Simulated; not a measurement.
# TaC (Fm-3m) at temperature and pressure, part 3 of 3

Wanted: expansion, heat capacity and stiffness of TaC along isobars.

DFT RPBE, scalar-relativistic, plane waves, PAW.

So far, principal linear expansion coefficients at 298 K (× 1e-6/K): step 7 (the quasi-harmonic study, pressure 2 GPa) 6.09.

The database entry behind the starting cell differs from later determinations by our own check (0.1 to 0.3 % short, probably kX units), so it need not match the best structure at ambient conditions.

### Step 9. The quasi-harmonic study, pressure 10 GPa

The study relaxes the crystal at several strains, solves the phonons on some of them and minimises the free energy at each temperature (static energy, vibrations, the electrons in a metal, and PV under a set pressure); the q-mesh sets how far the force constants reach.

Contents of input.yaml:

```yaml
crystal:
  lattice:
    - [0.0, 2.2250558144, 2.2250558144]
    - [2.2250558144, 0.0, 2.2250558144]
    - [2.2250558144, 2.2250558144, 0.0]
  atoms:
    - { symbol: Ta, position: [0.0, 0.0, 0.0] }
    - { symbol: C, position: [0.5, 0.5, 0.5] }
kpoints:
  mp_grid: { grid: [16, 16, 16] }
hamiltonian:
  xc: rpbe
scf:
  occupations: { method: methfessel_paxton, width: 0.2 }
output:
  eigenvalues: true
phonons:
  method: dfpt
  qmesh: [4, 4, 4]
  temperatures: { t_max: 1200.0, t_step: 50 }
  thermal_expansion: { pressure: 10.0 }
```

The run is started by

```sh
$ dft run input.yaml --threads 4 --pin off --max-ram 8192MiB --backend cpu --events-out ev --progress --plain --runs-dir out
```

Numbers of over 12 decimals in the logs are rounded to 6 here.

Log:

```text
[...]
Crystal: 2 atoms, lattice volume = 22.032 Å³
Basis set: ecut = 487.2 eV, 537 PW (Γ), exchange–correlation on 48×48×48 points (8 copies of the dense FFT grid, shifted against one another)
Bands: 13, of which v1, the nominal top of the filled ones, is band 9 counted from 1 (8 counted from 0)
Symmetry: 48 space group operations
[...]
k-points: 145 of 4096
[...]
SCF iter   1: F=—  HF=-10198.154890 eV  |F-HF|=—  |Δ(HF+E_count)|=         —  Δρ=2.79e-3  dr2=5.97e-4  ethr=1.77e-3  ⟨swp⟩=5.3  Hψ=9436  notcnv=0
[...]
SCF iter   7: F=-10198.155198 eV  HF=-10198.155198 eV  |F-HF|=1.82e-12  |Δ(HF+E_count)|=  2.18e-11  S|Δr|=    0.00e0  Δρ=1.62e-7  dr2=2.05e-12  ethr=1.00e-12  ⟨swp⟩=6.7  Hψ=8143  notcnv=0
SCF 1 converged in 7 iterations: F = -10198.155198 eV  dr2 = 2.05e-12
[...]
relax step   1: F+E_penalty+E_count = -10198.15519750 eV  Δ(F+E_penalty+E_count) = +0.000e0 eV  max|allowed force component| = 4.339e-30 eV/Å  Δτ_max = 0.0000 Å  (7 SCF iters, accepted)
SCF converged after 7 iterations
[...]
Free energy (F): -10198.155198 eV
[...]
Internal energy: -10198.158298 eV  (E = F + TS)
E sigma→0 (E₀):  -10198.155973 eV
Entropy (-TS):   0.003101 eV (1.550 meV/atom)
Fermi energy:    20.189609 eV
[...]
--- Stress (GPa, compression-positive) ---
        9.957596      -0.000000       0.000000
       -0.000000       9.957596       0.000000
       -0.000000      -0.000000       9.957596
  P = ⅓ Tr σ = 9.9576 GPa (99.576 kbar)
--- Band table (eV; the first three rows and the last of 145) ---
  k-point 0: bands = [... 5 lower, 18.8774, 18.8774, 18.8774, 19.7041, 19.7041, 19.7041, 20.8735, 20.8735]
  k-point 1: bands = [... 5 lower, 18.2629, 18.6080, 18.6080, 19.3614, 19.3614, 20.0799, 21.7055, 21.7055]
  k-point 2: bands = [... 5 lower, 17.2199, 17.7279, 17.7279, 19.5437, 19.5437, 20.5020, 23.0524, 23.0524]
  k-point 144: bands = [... 5 lower, 14.8889, 15.1755, 15.1755, 21.8303, 21.8303, 24.3621, 25.2278, 26.6143]
── thermal expansion: 3 new cells, 3 in all ──
thermal expansion: relaxation of cell 2
thermal expansion: relaxation of cell 3
── thermal expansion: 2 new cells, 5 in all ──
thermal expansion: relaxation of cell 4
thermal expansion: lower-state search of cell 4
thermal expansion: electrons of cell 4
thermal expansion: phonons of cell 4
[...]
thermal expansion: relaxation of cell 5
thermal expansion: electrons of cell 1
thermal expansion: electrons of cell 2
thermal expansion: electrons of cell 3
thermal expansion: electrons of cell 5
thermal expansion: phonons of cell 5
[...]
── thermal expansion: 5 new cells, 10 in all ──
thermal expansion: relaxation of cell 6
thermal expansion: relaxation of cell 7
thermal expansion: relaxation of cell 8
thermal expansion: relaxation of cell 9
thermal expansion: relaxation of cell 10
thermal expansion: electrons of cell 6
thermal expansion: electrons of cell 7
thermal expansion: electrons of cell 8
thermal expansion: electrons of cell 9
thermal expansion: electrons of cell 10
thermal expansion: phonons of cell 6
[...]
thermal expansion: phonons of cell 7
[...]
--- Relaxed structure (1 steps of the walk, 1 accepted, 0 SCFs on fresh bases) ---
  F+E_penalty+E_count = -10198.15519750 eV   max|allowed force component| = 4.339e-30 eV/Å
  atoms:
    - { symbol: Ta, position: [0.0, 0.0, 0.0] }
    - { symbol: C, position: [0.5, 0.5, 0.5] }
--- Thermal expansion: 10 cells in 3 rounds, 10 GPa ---
  no lower state was reached at cell 4; its state was not examined: fill_not_monotonic
  without vibrations: a 3.14658, b 3.14658, c 3.14658 Å, V 22.0293 Å³, B 354.38 GPa
  at 0 K: a 3.15170, b 3.15170, c 3.15170 Å, V 22.1370 Å³, B 349.05 GPa
  zero-point expansion: a +0.163, b +0.163, c +0.163, V +0.489 %
[...]
0.00    3.15170    3.15170    3.15170    22.1370 |    0.00    0.00    0.00    0.00 |    9.35 |     0.000     0.000 |   349.05   349.05
   150.00    3.15258    3.15258    3.15258    22.1555 |    3.51    3.51    3.51   10.54 |   13.20 |    24.065    23.988 |   346.67   347.79
   298.15    3.15463    3.15463    3.15463    22.1989 |    5.15    5.15    5.15   15.45 |       - |    37.219    36.894 |   342.05   345.07
   400.00    3.15640    3.15640    3.15640    22.2362 |    5.80    5.80    5.80   17.41 |   16.52 |    42.355    41.805 |   338.37   342.82
   550.00    3.15930    3.15930    3.15930    22.2976 |    6.39    6.39    6.39   19.18 |   17.66 |    46.580    45.676 |   332.60   339.18
   700.00    3.16243    3.16243    3.16243    22.3639 |    6.79    6.79    6.79   20.36 |   18.50 |    48.990    47.714 |   326.55   335.28
   850.00    3.16573    3.16573    3.16573    22.4340 |    7.10    7.10    7.10   21.30 |   19.19 |    50.617    48.948 |   320.27   331.18
  1000.00    3.16917    3.16917    3.16917    22.5072 |    7.38    7.38    7.38   22.15 |   19.79 |    51.876    49.789 |   313.77   326.92
  1150.00    3.17275    3.17275    3.17275    22.5835 |    7.66    7.66    7.66   22.98 |   20.34 |    52.955    50.419 |   307.06   322.50
  1200.00    3.17397    3.17397    3.17397    22.6096 |    7.75    7.75    7.75   23.26 |   20.52 |    53.292    50.599 |   304.77   320.99
[...]
vibrations' free energy: its fit passes through its cells
[...]
free energies summed between the sampled wave vectors
[...]
```

Wall time 21 min (4 threads of Arm Neoverse V2, shared host); peak memory 3.7 GiB.

Numbers from this step:

```
pressure                                         : 9.958 GPa
volume expansion coefficient at 298 K            : 15.45 1e-6/K
C_P at 298 K                                     : 18.61 J/mol-atom/K
entropy at 298 K                                 : 20.73 J/mol-atom/K
isothermal bulk modulus at 298 K                 : 342.1 GPa
Grüneisen parameter at 298 K                     : 1.915
volume at 298 K                                  : 11.10 Å³/atom
principal linear expansion coefficients at 298 K : 5.149, 5.149, 5.149 1e-6/K
```

Strained cells of the study; zero-point energy where phonons were solved; the pressures are stresses at a fixed cutoff and can carry an offset from the finite basis. Expansion cells, by row:

```csv
cell,|a| (Å),|b| (Å),|c| (Å),V (Å³/atom),E - E_lowest (meV/atom),"pressure, compression positive (GPa)",gap (eV),zero-point energy (meV/atom)
1,3.147,3.147,3.147,11.02,9.87,9.949,-,-
2,3.172,3.172,3.172,11.28,0.151,1.885,-,-
3,3.122,3.122,3.122,10.76,33.12,18.84,-,-
4,3.147,3.147,3.147,11.02,9.816,9.92,-,71.42
5,3.163,3.163,3.163,11.18,2.221,4.782,-,69.65
6,3.171,3.171,3.171,11.27,0.267,2.146,-,68.69
7,3.183,3.183,3.183,11.4,0,-1.471,-,67.33
8,3.116,3.116,3.116,10.69,41.07,21.18,-,-
9,3.131,3.131,3.131,10.85,22.71,15.38,-,-
10,3.202,3.202,3.202,11.6,5.022,-6.573,-,-
```

Quasi-harmonic; a, b, c are the run's own cell vectors. Expansion, by row:

```csv
T (K),a (Å),b (Å),c (Å),alpha (deg),beta (deg),gamma (deg),cell volume (Å³/cell),alpha_a (1e-6/K),alpha_b (1e-6/K),alpha_c (1e-6/K),alpha_V (1e-6/K),C_P (J/mol-atom/K),C_V (J/mol-atom/K),S (J/mol-atom/K),B_T (GPa),B_S (GPa),Grueneisen,extrapolation,fit error (1e-6/K)
0,3.152,3.152,3.152,60,60,60,22.14,0,0,0,0,0,0,0,349.1,349.1,-,0,0
50,3.152,3.152,3.152,60,60,60,22.14,1.21,1.21,1.21,3.64,3.929,3.927,1.398,348.8,349,2.153,0,0
100,3.152,3.152,3.152,60,60,60,22.14,2.74,2.74,2.74,8.23,9.17,9.154,5.994,347.9,348.5,2.084,0,0
150,3.153,3.153,3.153,60,60,60,22.16,3.51,3.51,3.51,10.54,12.03,11.99,10.27,346.7,347.8,2.032,0,0
200,3.153,3.153,3.153,60,60,60,22.17,4.16,4.16,4.16,12.48,14.61,14.54,14.09,345.3,347,1.978,0,0
250,3.154,3.154,3.154,60,60,60,22.18,4.71,4.71,4.71,14.14,16.86,16.74,17.6,343.7,346,1.939,0,0
298.1,3.155,3.155,3.155,60,60,60,22.2,5.15,5.15,5.15,15.45,18.61,18.45,20.73,342.1,345.1,1.915,0,0
300,3.155,3.155,3.155,60,60,60,22.2,5.16,5.16,5.16,15.49,18.67,18.5,20.84,342,345,1.914,0,0
350,3.156,3.156,3.156,60,60,60,22.22,5.52,5.52,5.52,16.56,20.08,19.86,23.83,340.2,343.9,1.898,0,0.01
400,3.156,3.156,3.156,60,60,60,22.24,5.8,5.8,5.8,17.41,21.18,20.9,26.59,338.4,342.8,1.888,0,0.01
450,3.157,3.157,3.157,60,60,60,22.26,6.04,6.04,6.04,18.11,22.04,21.71,29.13,336.5,341.6,1.881,0,0.01
500,3.158,3.158,3.158,60,60,60,22.28,6.23,6.23,6.23,18.69,22.73,22.34,31.49,334.6,340.4,1.878,0,0.01
550,3.159,3.159,3.159,60,60,60,22.3,6.39,6.39,6.39,19.18,23.29,22.84,33.69,332.6,339.2,1.876,0,0.01
600,3.16,3.16,3.16,60,60,60,22.32,6.54,6.54,6.54,19.62,23.76,23.24,35.73,330.6,337.9,1.875,0,0.01
650,3.161,3.161,3.161,60,60,60,22.34,6.67,6.67,6.67,20,24.15,23.58,37.65,328.6,336.6,1.876,0,0.01
700,3.162,3.162,3.162,60,60,60,22.36,6.79,6.79,6.79,20.36,24.5,23.86,39.45,326.6,335.3,1.877,0,0.01
750,3.164,3.164,3.164,60,60,60,22.39,6.9,6.9,6.9,20.69,24.8,24.09,41.15,324.5,333.9,1.878,0,0.01
800,3.165,3.165,3.165,60,60,60,22.41,7,7,7,21,25.07,24.3,42.76,322.4,332.6,1.88,0,0.01
850,3.166,3.166,3.166,60,60,60,22.43,7.1,7.1,7.1,21.3,25.31,24.47,44.29,320.3,331.2,1.883,0,0.01
900,3.167,3.167,3.167,60,60,60,22.46,7.2,7.2,7.2,21.59,25.53,24.63,45.74,318.1,329.8,1.886,0,0.01
950,3.168,3.168,3.168,60,60,60,22.48,7.29,7.29,7.29,21.87,25.74,24.77,47.13,316,328.4,1.889,0,0.01
1000,3.169,3.169,3.169,60,60,60,22.51,7.38,7.38,7.38,22.15,25.94,24.89,48.45,313.8,326.9,1.892,0,0.01
1050,3.17,3.17,3.17,60,60,60,22.53,7.48,7.48,7.48,22.43,26.12,25.01,49.73,311.6,325.5,1.896,0,0.01
1100,3.172,3.172,3.172,60,60,60,22.56,7.57,7.57,7.57,22.7,26.3,25.11,50.94,309.3,324,1.899,0,0.01
1150,3.173,3.173,3.173,60,60,60,22.58,7.66,7.66,7.66,22.98,26.48,25.21,52.12,307.1,322.5,1.903,0,0.01
1200,3.174,3.174,3.174,60,60,60,22.61,7.75,7.75,7.75,23.26,26.65,25.3,53.25,304.8,321,1.907,0,0.02
```

The expansion coefficient by temperature; values in 1e-6/K:

```csv
temperature (K),volume,principal 1
0,0,0
100,8.23,2.74
200,12.5,4.16
298,15.4,5.15
350,16.6,5.52
450,18.1,6.04
550,19.2,6.39
600,19.6,6.54
700,20.4,6.79
800,21,7
900,21.6,7.2
1000,22.1,7.38
1100,22.7,7.57
1200,23.3,7.75
```

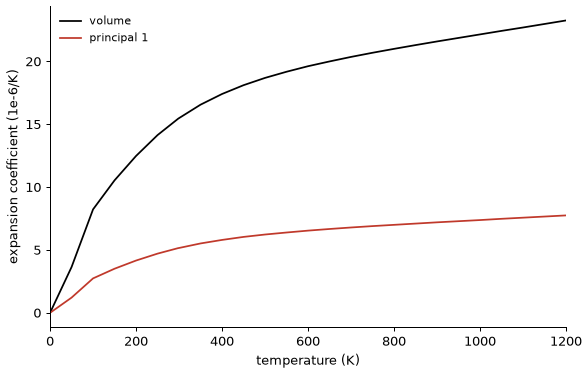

Expansion coefficient against temperature.

Changing the pressure (2 → 10 GPa) takes the volume expansion at 298 K from 18.3 to 15.4 × 10⁻⁶/K and B_T from 308 to 342 GPa.

### Step 10. Summary of results

| Item | Value |
| --- | --- |
| settings of these figures | RPBE, 487.2 eV, k 16×16×16, q 4×4×4, 2 GPa |
| volume expansion coefficient at 298 K | 18.27 1e-6/K |
| C_P at 298 K | 19.03 J/mol-atom/K |
| entropy at 298 K | 21.64 J/mol-atom/K |
| isothermal bulk modulus at 298 K | 307.7 GPa |
| Grüneisen parameter at 298 K | 2.047 |
| volume at 298 K | 11.38 Å³/atom |
| principal linear expansion coefficients at 298 K | 6.092, 6.092, 6.092 1e-6/K |

What this shows: Near room temperature and at 2 GPa TaC expands by 18.3 × 10⁻⁶/K in volume by RPBE, with C_P = 19.0 J/(mol K) per mole of atoms and B_T = 308 GPa. C_P at room temperature is 76 % of the classical 3R an atom, so the stiffest modes are still partly frozen out. In this metal the study includes the electrons' free energy, which adds a term that grows with temperature, so the heat capacities need not level off at 3R. Going from 2 to 10 GPa changes the volume expansion at 298 K from 18.3 to 15.4 × 10⁻⁶/K; since α = γC_V/(B V), it follows the bulk modulus (308 → 342 GPa) and the Grüneisen parameter (2.0 → 1.9). The PAW files were made for PBE and are used here under another functional, for which the program regenerates the frozen cores.

[Logs are printed without paths, hosts, clocks, repeated set-up lines and the standing remarks that a program may print on its own settings, such as how far it seeks lower states.]

[Hosts, paths, dates, database ids (printed as entryN), source tags and the programs' standing remarks are cut or masked in the printed files.]

[A step with changed settings may run another functional than the one named; its input shows which.]
